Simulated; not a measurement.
## The substitutional impurity Pb_Al in AlN (P6_3mc) at charge 0

Aim: the structure, spin and electronic states of Pb_Al in AlN (P6_3mc) with charge 0. The model is a cell of 72 host atoms with 1 Al taken out and 1 Pb put in.

Main program and level: unnamed code; plane-wave PAW DFT, r2SCAN; relaxation and single points of a defect supercell.

## 1. Starting point

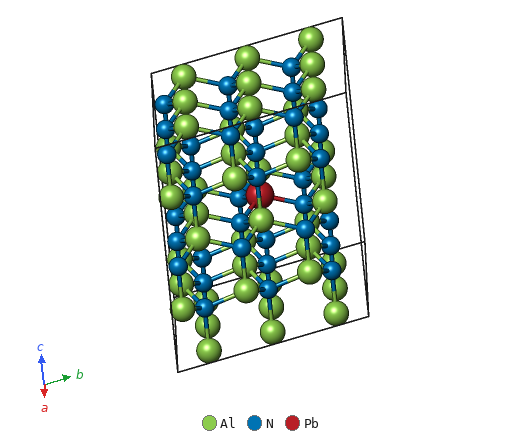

Start, viewed slightly off an axis; aluminium green, nitrogen blue, lead red. Some periodic images of atoms are drawn too.

The cell holds 72 atoms: 35 Al, 36 N and 1 Pb. Cell: a = 9.320 Å, b = 9.320 Å, c = 9.956 Å, α = 90.0°, β = 90.0°, γ = 120.0°. It derives from AlN (space group P6_3mc). Nearest the centre at fractional (0.444, 0.556, 0.500): Pb34 at 0.00 Å, N11 at 1.89 Å, N43 at 1.89 Å, N35 at 1.89 Å, N40 at 1.90 Å, Al9 at 3.07 Å, Al13 at 3.07 Å, Al41 at 3.07 Å.

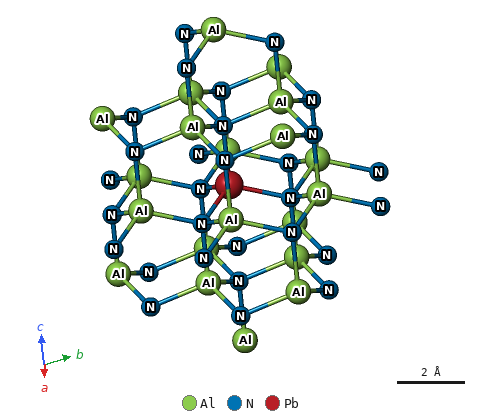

The atoms within 5 Å of the centre.

Coordinates:

```xyz
72
Lattice="9.3196 0.0000 0.0000 -4.6598 8.0710 0.0000 0.0000 0.0000 9.9565" Properties=species:S:1:pos:R:3 pbc="T T T"
Al    1.5533    0.8968    2.4852
Al    0.0000    1.7936    4.9743
N     1.5533    0.8968    4.3848
N     0.0000    1.7936    1.8957
Al    1.5533    0.8968    7.4634
Al    0.0000    1.7936    9.9525
N     1.5533    0.8968    9.3631
N     0.0000    1.7936    6.8739
Al    0.0000    3.5871    2.4852
Al   -1.5533    4.4839    4.9743
N     0.0000    3.5871    4.3848
N    -1.5533    4.4839    1.8957
Al    0.0000    3.5871    7.4634
Al   -1.5533    4.4839    9.9525
N     0.0000    3.5871    9.3631
N    -1.5533    4.4839    6.8739
Al   -1.5533    6.2774    2.4852
Al   -3.1065    7.1742    4.9743
N    -1.5533    6.2774    4.3848
N    -3.1065    7.1742    1.8957
Al   -1.5533    6.2774    7.4634
Al   -3.1065    7.1742    9.9525
N    -1.5533    6.2774    9.3631
N    -3.1065    7.1742    6.8739
Al    4.6598    0.8968    2.4852
Al    3.1065    1.7936    4.9743
N     4.6598    0.8968    4.3848
N     3.1065    1.7936    1.8957
Al    4.6598    0.8968    7.4634
Al    3.1065    1.7936    9.9525
N     4.6598    0.8968    9.3631
N     3.1065    1.7936    6.8739
Al    3.1065    3.5871    2.4852
Pb    1.5533    4.4839    4.9743
N     3.1065    3.5871    4.3848
N     1.5533    4.4839    1.8957
Al    3.1065    3.5871    7.4634
Al    1.5533    4.4839    9.9525
N     3.1065    3.5871    9.3631
N     1.5533    4.4839    6.8739
Al    1.5533    6.2774    2.4852
Al    0.0000    7.1742    4.9743
N     1.5533    6.2774    4.3848
N     0.0000    7.1742    1.8957
Al    1.5533    6.2774    7.4634
Al    0.0000    7.1742    9.9525
N     1.5533    6.2774    9.3631
N     0.0000    7.1742    6.8739
Al    7.7663    0.8968    2.4852
Al    6.2130    1.7936    4.9743
N     7.7663    0.8968    4.3848
N     6.2130    1.7936    1.8957
Al    7.7663    0.8968    7.4634
Al    6.2130    1.7936    9.9525
N     7.7663    0.8968    9.3631
N     6.2130    1.7936    6.8739
Al    6.2130    3.5871    2.4852
Al    4.6598    4.4839    4.9743
N     6.2130    3.5871    4.3848
N     4.6598    4.4839    1.8957
Al    6.2130    3.5871    7.4634
Al    4.6598    4.4839    9.9525
N     6.2130    3.5871    9.3631
N     4.6598    4.4839    6.8739
Al    4.6598    6.2774    2.4852
Al    3.1065    7.1742    4.9743
N     4.6598    6.2774    4.3848
N     3.1065    7.1742    1.8957
Al    4.6598    6.2774    7.4634
Al    3.1065    7.1742    9.9525
N     4.6598    6.2774    9.3631
N     3.1065    7.1742    6.8739
```

Screening for the image-charge correction: ε∞ = (4.49, 4.49, 4.72), ε0 = (8.15, 8.15, 9.65), computed on the host (DFPT, PBEsol, on the r2SCAN cell), and a cell off the functional's own equilibrium shifts the ionic part.

The cell's shortest repeat is 9.3 Å.

The total moment is held at 1 μB.

## 2. Relaxing the atoms, r2SCAN

Random displacements of about 0.05 Å break the site symmetry at the start, so that the relaxation can reach a distorted minimum if there is one. Forces are taken at one point at (¼, ¼, ¼). The electron count is odd, so at least one spin is unpaired; this run locks the moment at 1 μB.

q0_M1.relax/input.yaml

```yaml
crystal:
  lattice:
    - [3.10652185, 3.0e-08, 0.0]
    - [-1.55326095, 2.69032682, 0.0]
    - [0.0, 0.0, 4.97823886]
  atoms:
    - { symbol: Al, position: [0.66666667, 0.33333333, 0.49920333] }
    - { symbol: Al, position: [0.33333333, 0.66666667, 0.99920333] }
    - { symbol: "N", position: [0.66666667, 0.33333333, 0.88079667] }
    - { symbol: "N", position: [0.33333333, 0.66666667, 0.38079667] }
  supercell: [3, 3, 2]
  defects: [{ substitution: { at: 33, symbol: Pb } }]
basis:
  ecutwfc: 500
  xc_grid: 2
hamiltonian:
  xc: r2scan
  pseudopotentials: { kind: paw, paw: { folder: soft_1 } }
kpoints:
  mp_grid: { grid: [1, 1, 1], shift: [0.25, 0.25, 0.25] }
magnetization:
  spin_polarized: true
  initial_magnetization: 1
  spin_locking: { lock_magnetization: hard }
scf:
  occupations: { method: fixed }
  max_iter: 60
output:
  forces: true
  charged_corrections: { epsilon: [4.49, 4.49, 4.72], static_epsilon: [8.15, 8.15, 9.65] }
relax:
  f_tol: 0.02
  max_steps: 80
  random_displacement: { amplitude: 0.05, seed: 37 }
checkpoint:
  write: "../q0_M1.relax.run"
  compress: false
  write_wavefunctions: true
  write_every: 100000
```

Started as:

```console
$ dft run input.yaml --threads 4 --pin off --max-ram 7536MiB --backend cpu --events-out ev --progress --plain --runs-dir out
```

Numbers of over 12 decimals in the logs are rounded to 6 here.

Output:

```text
[... repeated set-up lines and file paths are left out, and long positions are rounded to six places ...]
Warning: This run holds its total moment fixed (magnetization.spin_locking.lock_magnetization: hard) and mixes its density by anderson or broyden (scf.mixing.algorithm, typed or taken by auto). [...]
Engine: dft, aarch64-unknown-linux-gnu
Pseudopotentials: kind: paw
Pseudopotential: Al, paw, valence charge 3, recommended cutoff 500 eV (meta_gga), soft_1/Al.paw
Pseudopotential: N, paw, valence charge 5, recommended cutoff 500 eV (meta_gga), soft_1/N.paw
Pseudopotential: Pb, paw, valence charge 14, recommended cutoff 500 eV (meta_gga), soft_1/Pb.paw
Functional definition: r2SCAN
  parameter k0 = 0.174
  parameter k1 = 0.065
  parameter a1 = 4.9479
  exchange = r2scan_x(k0 = k0, k1 = k1, a1 = a1)
  correlation = r2scan_c
Crystal: 72 atoms, lattice volume = 748.907 Å³
Basis set: ecut = 500 eV, 18913 PW (Γ), exchange–correlation on 144×144×150 points (8 copies of the dense FFT grid, shifted against one another)
Bands: 222, of which v1, the nominal top of the filled ones, is band 150 counted from 1 (149 counted from 0)
Symmetry: 1 space group operations
k-points: 1
Non-local potential: Al, projectors of the file, l = 0: 2, l = 1: 2, l = 2: 1
Non-local potential: N, projectors of the file, l = 0: 2, l = 1: 2, l = 2: 1
Non-local potential: Pb, projectors of the file, l = 0: 2, l = 1: 2, l = 2: 2, l = 3: 1
PAW form: soft (Blöchl's): semilocal exchange-correlation on the pseudo side does not see the compensation charge
PAW frozen core: Al, regenerated for the run's functional (the file was generated under x = pbe(κ = 0.804, μ = 0.219515), c = pbe(β = 0.066725))
PAW frozen core: N, regenerated for the run's functional (the file was generated under x = pbe(κ = 0.804, μ = 0.219515), c = pbe(β = 0.066725))
PAW frozen core: Pb, regenerated for the run's functional (the file was generated under x = pbe(κ = 0.804, μ = 0.219515), c = pbe(β = 0.066725))
PAW one-centre angular grid: Al, 302 points (default); XC on 160 Gauss nodes
PAW one-centre angular grid: N, 302 points (default); XC on 160 Gauss nodes
PAW one-centre angular grid: Pb, 590 points (default); XC on 160 Gauss nodes
Initial density: superposition of atomic densities (chi_scale 0.1, normalization cell, long waves kept (reshape's long-wave potential 0.04 eV rms))
Starting moments: Σ|m| = 1 μB on 72 of 72 sites
Initial wavefunctions: pseudopotential atomic-orbital guess
Functional: x = r2scan, c = r2scan; τ floored in thin density (d = 2e-4 eV/Å³)
SCF iter   1: F=—  HF=-44832.248449 eV  |F-HF|=—  |Δ(HF+E_count)|=         —  Δρ=6.82e-2 (↑6.82e-2 ↓6.82e-2)  dr2=1.70e2  dr2_τ=4.99e0  dr2_m=2.08e-2  M=1.000 μB ∫|m|=1.015 μB  β_m=1.20  ethr=3.10e-3  ⟨swp⟩=5.0  Hψ=1754  notcnv=0  defer=134
preconditioner: auto → Resta (q_TF=auto, 2.341 Å⁻¹)  ε∞=3.3  [insulator: Δε(μ)=0.663 eV  Ē_g=15.561 eV  n_scr=162 (ndim 8)  ℏωp=23.5 eV  f_vac=0.000  ε∞_Penn≈3.3]
spin=Collinear: Resta preconditioning applied to the charge; magnetization (m = ρ↑ − ρ↓) channel mixes plain (no charge-response kernel on spin).
SCF iter   2: F=—  HF=-44798.063897 eV  |F-HF|=—  |Δ(HF+E_count)|=    3.42e1  Δρ=3.53e-2 (↑3.53e-2 ↓3.51e-2)  dr2=4.55e1  dr2_τ=3.84e-1  dr2_m=4.49e-3  M=1.000 μB ∫|m|=1.107 μB  β_m=1.20  ethr=3.10e-3  ⟨swp⟩=4.0  Hψ=790  notcnv=0  defer=139  κ⁻¹=1.0e0(r=1)
SCF iter   3: F=—  HF=-44793.575081 eV  |F-HF|=—  |Δ(HF+E_count)|=    4.49e0  Δρ=1.77e-2 (↑1.77e-2 ↓1.75e-2)  dr2=5.70e0  dr2_τ=5.99e-2  dr2_m=1.37e-3  M=1.000 μB ∫|m|=1.156 μB  β_m=1.20  ethr=3.10e-3  ⟨swp⟩=4.0  Hψ=1047  notcnv=0  defer=139  κ⁻¹=5.9e-2(r=2)
SCF iter   4: F=—  HF=-44794.108241 eV  |F-HF|=—  |Δ(HF+E_count)|=   5.33e-1  Δρ=1.13e-2 (↑1.13e-2 ↓1.13e-2)  dr2=2.05e0  dr2_τ=2.80e-2  dr2_m=1.43e-4  M=1.000 μB ∫|m|=1.229 μB  β_m=1.20  ethr=1.91e-3  ⟨swp⟩=2.0  Hψ=430  notcnv=0  defer=137  κ⁻¹=6.4e-3(r=3)
SCF iter   5: F=—  HF=-44794.416702 eV  |F-HF|=—  |Δ(HF+E_count)|=   3.08e-1  Δρ=4.10e-3 (↑3.13e-3 ↓4.10e-3)  dr2=3.36e-1  dr2_τ=8.26e-3  dr2_m=1.92e-3  M=1.000 μB ∫|m|=1.169 μB  β_m=1.20  ethr=6.85e-4  ⟨swp⟩=2.0  Hψ=579  notcnv=0  defer=139  κ⁻¹=4.5e-5(r=4)
SCF iter   6: F=—  HF=-44794.336173 eV  |F-HF|=—  |Δ(HF+E_count)|=   8.05e-2  Δρ=1.20e-3 (↑1.20e-3 ↓1.14e-3)  dr2=3.22e-2  dr2_τ=4.53e-4  dr2_m=1.07e-4  M=1.000 μB ∫|m|=1.123 μB  β_m=1.20  ethr=1.12e-4  ⟨swp⟩=3.0  Hψ=722  notcnv=0  defer=141  κ⁻¹=4.4e-5(r=5)
SCF iter   7: F=—  HF=-44794.336186 eV  |F-HF|=—  |Δ(HF+E_count)|=   1.31e-5  Δρ=9.13e-4 (↑7.42e-4 ↓9.13e-4)  dr2=1.47e-2  dr2_τ=2.95e-4  dr2_m=1.23e-4  M=1.000 μB ∫|m|=1.134 μB  β_m=1.20  ethr=1.08e-5  ⟨swp⟩=2.5  Hψ=577  notcnv=0  defer=141  κ⁻¹=1.8e-5(r=6)
SCF iter   8: F=—  HF=-44794.333869 eV  |F-HF|=—  |Δ(HF+E_count)|=   2.32e-3  Δρ=1.56e-4 (↑1.40e-4 ↓1.56e-4)  dr2=5.55e-4  dr2_τ=1.08e-5  dr2_m=1.47e-5  M=1.000 μB ∫|m|=1.129 μB  β_m=1.20  ethr=4.92e-6  ⟨swp⟩=2.5  Hψ=578  notcnv=0  defer=141  κ⁻¹=3.6e-6(r=7)
SCF iter   9: F=—  HF=-44794.334002 eV  |F-HF|=—  |Δ(HF+E_count)|=   1.33e-4  Δρ=2.81e-4 (↑2.42e-4 ↓2.81e-4)  dr2=1.84e-3  dr2_τ=4.25e-5  dr2_m=5.14e-6  M=1.000 μB ∫|m|=1.135 μB  β_m=1.20  ethr=1.86e-7  ⟨swp⟩=3.0  Hψ=961  notcnv=0  defer=141  κ⁻¹=1.1e-6(r=8)
SCF iter  10: F=—  HF=-44794.333552 eV  |F-HF|=—  |Δ(HF+E_count)|=   4.50e-4  Δρ=1.27e-4 (↑9.20e-5 ↓1.27e-4)  dr2=3.20e-4  dr2_τ=8.04e-6  dr2_m=3.10e-6  M=1.000 μB ∫|m|=1.134 μB  β_m=1.20  ethr=1.86e-7  ⟨swp⟩=2.0  Hψ=606  notcnv=0  defer=141  κ⁻¹=5.5e-7(r=8)
SCF iter  11: F=—  HF=-44794.333455 eV  |F-HF|=—  |Δ(HF+E_count)|=   9.68e-5  Δρ=1.95e-5 (↑1.57e-5 ↓1.95e-5)  dr2=5.99e-6  dr2_τ=1.95e-7  dr2_m=1.46e-7  M=1.000 μB ∫|m|=1.133 μB  β_m=1.20  ethr=3.34e-9  ⟨swp⟩=3.5  Hψ=1988  notcnv=0  κ⁻¹=1.1e-6(r=8)
SCF iter  12: F=-44794.333455 eV  HF=-44794.333455 eV  |F-HF|=4.31e-8  |Δ(HF+E_count)|=   3.34e-7  Δρ=8.97e-6 (↑8.54e-6 ↓8.97e-6)  dr2=9.34e-7  dr2_τ=3.17e-8  dr2_m=1.29e-8  M=1.000 μB ∫|m|=1.132 μB  ethr=2.00e-9  ⟨swp⟩=4.5  Hψ=1261  notcnv=0
SCF 1 converged in 12 iterations: F = -44794.333455 eV  dr2 = 9.34e-7
  greatest PAW one-centre occupation: 0.982 electrons in one spin orbital (limit 2), on the Pb atom at site 33 (counted from 0), in its partial waves of l = 2
relax step   1: F+E_penalty+E_count = -44794.33345480 eV  Δ(F+E_penalty+E_count) = +0.000e0 eV  max|allowed force component| = 9.198e0 eV/Å  Δτ_max = 0.0000 Å  (12 SCF iters, dr2 threshold 1.00e-5 eV, accepted)
[... the SCF cycles and remarks between the steps are left out from here to the last step ...]
relax step   2: F+E_penalty+E_count = -44800.03490888 eV  Δ(F+E_penalty+E_count) = -5.701e0 eV  max|allowed force component| = 2.868e0 eV/Å  Δτ_max = 0.1965 Å  (8 SCF iters, dr2 threshold 1.00e-4 eV, accepted)
relax step   3: F+E_penalty+E_count = -44801.53084812 eV  Δ(F+E_penalty+E_count) = -1.496e0 eV  max|allowed force component| = 3.458e-1 eV/Å  Δτ_max = 0.2000 Å  (7 SCF iters, dr2 threshold 1.00e-4 eV, accepted)
relax step   4: F+E_penalty+E_count = -44801.58444376 eV  Δ(F+E_penalty+E_count) = -5.360e-2 eV  max|allowed force component| = 8.237e-2 eV/Å  Δτ_max = 0.0287 Å  (7 SCF iters, dr2 threshold 7.47e-6 eV, accepted)
relax step   5: F+E_penalty+E_count = -44801.58602704 eV  Δ(F+E_penalty+E_count) = -1.583e-3 eV  max|allowed force component| = 6.644e-2 eV/Å  Δτ_max = 0.0173 Å  (8 SCF iters, dr2 threshold 4.24e-7 eV, accepted)
relax step   6: F+E_penalty+E_count = -44801.58628386 eV  Δ(F+E_penalty+E_count) = -2.568e-4 eV  max|allowed force component| = 4.518e-2 eV/Å  Δτ_max = 0.0081 Å  (8 SCF iters, accepted)
relax step   7: F+E_penalty+E_count = -44801.58697877 eV  Δ(F+E_penalty+E_count) = -6.949e-4 eV  max|allowed force component| = 3.966e-3 eV/Å  Δτ_max = 0.0037 Å  (6 SCF iters, dr2 threshold 9.44e-7 eV, accepted)
iter 1 solved again at ethr=3.20e-11 eV; its pass at ethr=3.10e-3 eV (dr2=9.56e-8 eV) is discarded
SCF iter   1: F=—  HF=-44801.586979 eV  |F-HF|=—  |Δ(HF+E_count)|=         —  Δρ=2.52e-6 (↑2.52e-6 ↓2.30e-6)  dr2=9.56e-8  dr2_τ=1.99e-9  dr2_m=2.51e-9  M=1.000 μB ∫|m|=1.275 μB  β_m=1.20  ethr=3.20e-11  ⟨swp⟩=1.0  Hψ=1022  notcnv=0  defer=128
SCF iter   2: F=-44801.586979 eV  HF=-44801.586979 eV  |F-HF|=4.05e-8  |Δ(HF+E_count)|=   3.16e-8  Δρ=1.67e-6 (↑1.67e-6 ↓1.62e-6)  dr2=4.16e-8  dr2_τ=6.85e-10  dr2_m=2.17e-10  M=1.000 μB ∫|m|=1.275 μB  ethr=3.20e-11  ⟨swp⟩=2.0  Hψ=1284  notcnv=0
SCF 8 converged in 2 iterations: F = -44801.586979 eV  dr2 = 4.16e-8
relax step   8: F+E_penalty+E_count = -44801.58697879 eV  Δ(F+E_penalty+E_count) = -2.184e-8 eV  max|allowed force component| = 3.952e-3 eV/Å  Δτ_max = 0.0000 Å  (2 SCF iters, accepted)
NSCF: frozen V_eff on 1 k-points
the band table was solved once a step of the walk had ended and its energy, with any forces and stress, was formed, with the checks that follow a solve (2451 applications of the Hamiltonian). They found nothing against the state; [...]
iter 1 solved again at ethr=1.39e-11 eV; its pass at ethr=3.10e-3 eV (dr2=4.17e-8 eV) is discarded
SCF iter   1: F=—  HF=-44801.586979 eV  |F-HF|=—  |Δ(HF+E_count)|=         —  Δρ=1.67e-6 (↑1.67e-6 ↓1.62e-6)  dr2=4.16e-8  dr2_τ=6.85e-10  dr2_m=2.18e-10  M=1.000 μB ∫|m|=1.275 μB  β_m=1.20  ethr=1.39e-11  ⟨swp⟩=1.0  Hψ=1238  notcnv=0
SCF iter   2: F=-44801.586979 eV  HF=-44801.586979 eV  |F-HF|=2.68e-8  |Δ(HF+E_count)|=   1.95e-8  Δρ=1.22e-6 (↑1.22e-6 ↓1.21e-6)  dr2=2.21e-8  dr2_τ=3.48e-10  dr2_m=1.15e-11  M=1.000 μB ∫|m|=1.275 μB  ethr=1.39e-11  ⟨swp⟩=3.0  Hψ=861  notcnv=0
SCF 9 converged in 2 iterations: F = -44801.586979 eV  dr2 = 2.21e-8
NSCF: frozen V_eff on 1 k-points
the band table was solved once a step of the walk had ended and its energy, with any forces and stress, was formed, with the checks that follow a solve (1619 applications of the Hamiltonian). They found nothing against the state; [...]
SCF converged after 2 iterations
Stability not checked: this state was not tested for a lower state beside it, because the mixer in use, unlike msr1, does not test its closes by its own steps (another_mixer; see scf.mixing.algorithm and scf.lower_state_search)
Magnetization: 1.0000 μB (150.0000 up, 149.0000 down)
Absolute magnetization: 1.2188 μB (∫|ρ↑−ρ↓|, with the PAW one-centre terms)
Spin contamination: 0.0060 ħ² per cell (⟨S²⟩ above its minimum at these occupations)
Per-site moments (μB) at R_I (Å): [(9.764172985000145e-5, 0.773932), (-0.000579471, 0.762700), (-0.000457454, 0.778671), [... 69 left out ...]
Free energy (F): -44801.586979 eV
Harris-Foulkes:  -44801.586979 eV  (|F-HF|=2.68e-8)
Internal energy: -44801.586979 eV  (E = F + TS)
E sigma→0 (E₀):  -44801.586979 eV
Fermi energy:    10.030682 (↑ 10.030682, ↓ 7.180888) eV
--- Per-component energies (eV) ---
  E_band       = 423.118400
  E_kinetic    = 5969.150059
  E_local      = -8805.516659  (includes V_loc(G=0)·N_el)
  E_nonlocal   = 1874.683741
  E_hartree    = 3344.009620
  E_xc         = -3629.965288
  E_vxc        = -4370.381643  (∫ρ·V_xc dr)
  E_paw        = -31731.332470  (= ΣΔE_a)
  E_vpaw       = -1168.734313  (= ΣTr[D̂ρ^β])
  E_aug_tail   = 0.000347  (compensation charges beyond the density's cutoff)
  E_vtau       = 235.897942  (kinetic-family band-sum trace: ∫τ·v_τ [+ j·A + Jᵃ·Aᵃ] dr)
  E_ewald      = -11820.413513
  E_core_change = -2.202814  (= ΣΔE_core)
  E_smearing   = -0.000000  (= −TS)
  E_closure    = -0.000000  (closes the sum)
  Σ components = -44801.586979   (vs F -44801.586979, Δ=0.00e0)
--- Forces (eV/Å), atoms counted from 1 ---
  atom   1  Al     0.00092052    -0.00053678     0.00024749
  atom   2  Al     0.00068071    -0.00057955     0.00031369
  [... 6 atoms left out ...]
  atom   9  Al    -0.00005837    -0.00094151    -0.00187412
  [... 1 atom left out ...]
  atom  11  N      0.00134590    -0.00146165    -0.00022945
  [... 1 atom left out ...]
  atom  13  Al     0.00029764     0.00037877     0.00040350
  [... 20 atoms left out ...]
  atom  34  Pb     0.00307172    -0.00152154    -0.00005069
  atom  35  N      0.00125921    -0.00046427     0.00141263
  [... 1 atom left out ...]
  atom  37  Al    -0.00133360     0.00056727    -0.00246613
  [... 2 atoms left out ...]
  atom  40  N      0.00043342     0.00040710    -0.00084358
  atom  41  Al     0.00084184     0.00070120    -0.00201526
  [... 1 atom left out ...]
  atom  43  N      0.00187373    -0.00093614     0.00054643
  [... 1 atom left out ...]
  atom  45  Al     0.00021788    -0.00072173    -0.00019748
  [... 27 atoms left out ...]
  max |Σ_I F_I| component: 3.83e-3 eV/Å
--- Band table (eV) ---
  k-point 0 ↑: bands = ["-8.9060", "-8.8838", "-8.7657", "-8.4911", [... 214 left out ...] "18.2638", "18.3596", "18.4050", "18.5712"]
  k-point 0 ↓: bands = ["-8.7764", "-8.7508", "-8.6317", "-8.4483", [... 214 left out ...] "18.2821", "18.3702", "18.4293", "18.6338"]
--- Relaxed structure (8 steps of the walk, 8 accepted, 0 SCFs on fresh bases) ---
  F+E_penalty+E_count = -44801.58697879 eV   max|allowed force component| = 3.952e-3 eV/Å
  atoms:
    - { symbol: Al, position: [0.222526, 0.111215, 0.249416] }
    - { symbol: Al, position: [0.106985, 0.218720, 0.499348] }
    [... 6 atoms left out ...]
    - { symbol: Al, position: [0.217754, 0.442465, 0.240688] }
    [... 1 atom left out ...]
    - { symbol: N, position: [0.189094, 0.427940, 0.426692] }
    [... 1 atom left out ...]
    - { symbol: Al, position: [0.217183, 0.442209, 0.759950] }
    [... 20 atoms left out ...]
    - { symbol: Pb, position: [0.444050, 0.557210, 0.504914] }
    - { symbol: N, position: [0.571172, 0.430006, 0.427374] }
    [... 1 atom left out ...]
    - { symbol: Al, position: [0.558832, 0.442309, 0.759886] }
    [... 2 atoms left out ...]
    - { symbol: N, position: [0.445116, 0.555987, 0.734360] }
    - { symbol: Al, position: [0.558736, 0.783445, 0.240662] }
    [... 1 atom left out ...]
    - { symbol: N, position: [0.573295, 0.812161, 0.426639] }
    [... 1 atom left out ...]
    - { symbol: Al, position: [0.558941, 0.783964, 0.759954] }
    [... 27 atoms left out ...]
```

The job ended after 4.1 min (4 threads of Arm Neoverse V1, shared host; peak memory 2.7 GiB).

(Part 1 of 2 ends here.)

[Logs are printed without paths, hosts, clocks, repeated set-up lines and the standing remarks that a program may print on its own settings, such as how far it seeks lower states.]

[Hosts, paths, dates, database ids (printed as entryN), source tags and the programs' standing remarks are cut or masked in the printed files.]

[A defect's name tells the site on which it was built; relaxed atoms can leave that site.]

[For some hosts the program warned that the k-mesh of the response run may be too coarse for force constants and the static dielectric constant; such warnings are not shown here.]
